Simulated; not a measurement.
**Single-point calculation, with input and output: C**

- system: C (Fd-3m, 2 atoms in the cell)
- method: DFT PBE, scalar-relativistic, plane waves, PAW, PAW set soft_1, no spin polarisation

The structure derives from an entry of the Crystallography Open Database. Figures and captions count atoms from 1; the log counts them from 0 in places.

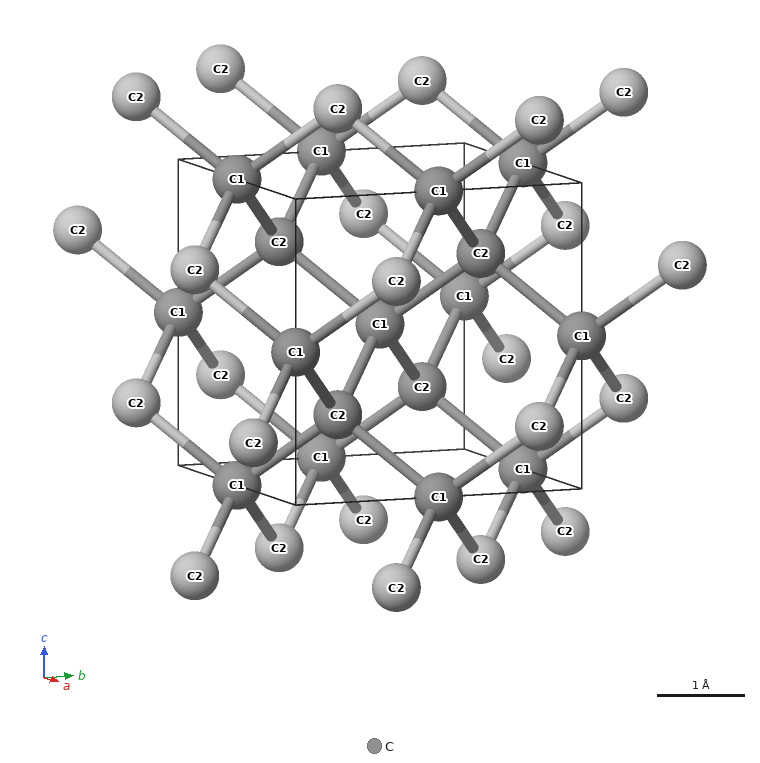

*The structure (ball-and-stick view of the cell 4 times as large as that of the calculation, set on its symmetry axes, seen slightly off an axis; neighbours outside the cell are drawn fainter; atoms are numbered from 1 in the order of the input).*

Near neighbours in the crystal (not all of them lie inside the picture): C has 4 C at 1.54 Å.

Input
```yaml
crystal:
  lattice:
    - [0.0, 1.7834, 1.7834]
    - [1.7834, 0.0, 1.7834]
    - [1.7834, 1.7834, 0.0]
  atoms:
    - { symbol: C, position: [0.5, 0.5, 0.5] }
    - { symbol: C, position: [0.75, 0.75, 0.75] }
basis:
  ecutwfc: 420
kpoints:
  mp_grid: { grid: [8, 8, 8] }
hamiltonian:
  xc: pbe
  pseudopotentials: { kind: paw, paw: { folder: soft_1 } }
scf:
  occupations: { method: gaussian, width: 0.1 }
output:
  forces: true
  stress: true
  eigenvalues: true
```

Run on 4 threads of Arm Neoverse N1, 98 GiB of memory available, shared host.

Run as:
```bash
dft run input.yaml --threads 4 --pin off --max-ram 8192MiB --backend cpu --events-out ev --progress --plain --runs-dir out
```

Output
```
Engine: dft, aarch64-unknown-linux-gnu
Pseudopotentials: kind: paw
Pseudopotential: C, paw, valence charge 4, recommended cutoff 420 eV (normal), [file]
Functional definition: PBE
  parameter kappa = 0.804
  parameter beta = 0.06672455060314922
  exchange = pbe_x(kappa = kappa, mu = beta*pi^2/3)
  correlation = pbe_c(beta = beta)
Crystal: 2 atoms, lattice volume = 11.344 Å³
Basis set: ecut = 420 eV, 229 PW (Γ), exchange–correlation on 36×36×36 points (8 copies of the dense FFT grid, shifted against one another)
Bands: 8, of which v1, the nominal top of the filled ones, is band 4 counted from 1 (3 counted from 0)
Symmetry: 48 space group operations
Space group: Fd-3m (ITA 227), of the structure as read, at distance tolerance 2.2e-5 Å
k-points: 29 of 512
Non-local potential: C, projectors of the file, l = 0: 2, l = 1: 2, l = 2: 1
PAW form: soft (Blöchl's): semilocal exchange-correlation on the pseudo side does not see the compensation charge
PAW one-centre angular grid: C, 110 points (default); XC on 64 Gauss nodes
Initial density: superposition of atomic densities (chi_scale 0.1, normalization cell)
Initial wavefunctions: pseudopotential atomic-orbital guess
Functional: x = pbe(κ = 0.804, μ = 0.2195149727645171), c = pbe(β = 0.06672455060314922)
SCF iter   1: F=—  HF=-502.167477 eV  |F-HF|=—  |Δ(HF+E_count)|=         —  Δρ=1.39e-1  dr2=1.54e0  ethr=3.10e-3  ⟨swp⟩=4.4  Hψ=1476  notcnv=0
preconditioner: auto → none  [insulator: Δε(μ)=4.821 eV  Ē_g=19.616 eV  σ=0.100 eV  W_gap=1.00  n_scr=0 (ndim 8)  ℏωp=31.2 eV  f_vac=0.000  D(μ)=0.00/eV (n_scr^D=0)  ε∞_Penn≈3.5]
SCF iter   2: F=—  HF=-501.687676 eV  |F-HF|=—  |Δ(HF+E_count)|=   4.80e-1  Δρ=6.03e-2  dr2=2.77e-1  ethr=3.10e-3  ⟨swp⟩=2.8  Hψ=672  notcnv=0
SCF iter   3: F=—  HF=-501.613063 eV  |F-HF|=—  |Δ(HF+E_count)|=   7.46e-2  Δρ=3.96e-3  dr2=6.58e-4  ethr=3.10e-3  ⟨swp⟩=3.0  Hψ=464  notcnv=0
SCF iter   4: F=—  HF=-501.613649 eV  |F-HF|=—  |Δ(HF+E_count)|=   5.85e-4  Δρ=3.03e-4  dr2=3.21e-6  ethr=8.23e-6  ⟨swp⟩=2.6  Hψ=330  notcnv=0
SCF iter   5: F=—  HF=-501.613650 eV  |F-HF|=—  |Δ(HF+E_count)|=   1.67e-6  Δρ=2.63e-5  dr2=2.54e-8  ethr=4.02e-8  ⟨swp⟩=2.1  Hψ=338  notcnv=0
SCF iter   6: F=-501.613651 eV  HF=-501.613651 eV  |F-HF|=2.69e-11  |Δ(HF+E_count)|=   6.00e-8  Δρ=6.29e-7  dr2=2.07e-11  ethr=3.17e-10  ⟨swp⟩=2.2  Hψ=848  notcnv=0
SCF 1 converged in 6 iterations: F = -501.613651 eV  dr2 = 2.07e-11
  greatest PAW one-centre occupation: 0.646 electrons in one spin orbital (limit 2), on the C atom at site 1 (counted from 0), in its partial waves of l = 0
SCF converged after 6 iterations
Free energy (F): -501.613651 eV
Harris-Foulkes:  -501.613651 eV  (|F-HF|=2.69e-11)
Internal energy: -501.613651 eV  (E = F + TS)
E sigma→0 (E₀):  -501.613651 eV
Fermi energy:    15.416104 eV
--- Per-component energies (eV) ---
  E_band       = 34.933261
  E_kinetic    = 179.782305
  E_local      = -110.394576  (includes V_loc(G=0)·N_el)
  E_nonlocal   = 45.821852
  E_hartree    = 26.466532
  E_xc         = -95.425221
  E_vxc        = -117.853568  (∫ρ·V_xc dr)
  E_paw        = -199.909076  (= ΣΔE_a)
  E_vpaw       = -15.355823  (= ΣTr[D̂ρ^β])
  E_aug_tail   = 0.000043  (compensation charges beyond the density's cutoff)
  E_ewald      = -347.955510
  E_smearing   = -0.000000  (= −TS)
  E_closure    = 0.000000  (closes the sum)
  Σ components = -501.613651   (vs F -501.613651, Δ=0.00e0)
--- Forces (eV/Å), atoms counted from 1 ---
  atom   1  C      0.00000000    -0.00000000    -0.00000000
  atom   2  C     -0.00000000    -0.00000000     0.00000000
  max |Σ_I F_I| component: 1.11e-16 eV/Å
--- Stress (GPa, compression-positive) ---
        1.776724       0.000000       0.000000
        0.000000       1.776724       0.000000
        0.000000       0.000000       1.776724
  P = ⅓ Tr σ = 1.7767 GPa (17.767 kbar)
--- Band table (eV; the first three rows and the last of 29) ---
  k-point 0: bands = ["-8.1404", "13.3466", "13.3466", "13.3466", "18.9386", "18.9386", "18.9386", "26.5958"]
  k-point 1: bands = ["-7.7081", "10.9310", "12.6934", "12.6934", "19.7954", "19.7954", "20.2192", "26.9690"]
  k-point 2: bands = ["-6.4245", "6.7531", "11.5969", "11.5969", "21.1362", "21.1362", "21.4771", "27.9245"]
  k-point 28: bands = ["1.3672", "1.3672", "5.0182", "5.0182", "23.9666", "23.9666", "25.6364", "25.6364"]
```

Key numbers

```csv
quantity,value
outcome,converged
space group (tolerance 0.01 Å),Fd-3m (227)
electrons treated,8
free energy,−501.6137 eV
Fermi energy,15.416 eV
gap on the k-point mesh,4.14 eV
pressure,1.78 GPa
largest force (length of the vector),under 0.001 eV/Å
peak memory,0.23 GiB
```
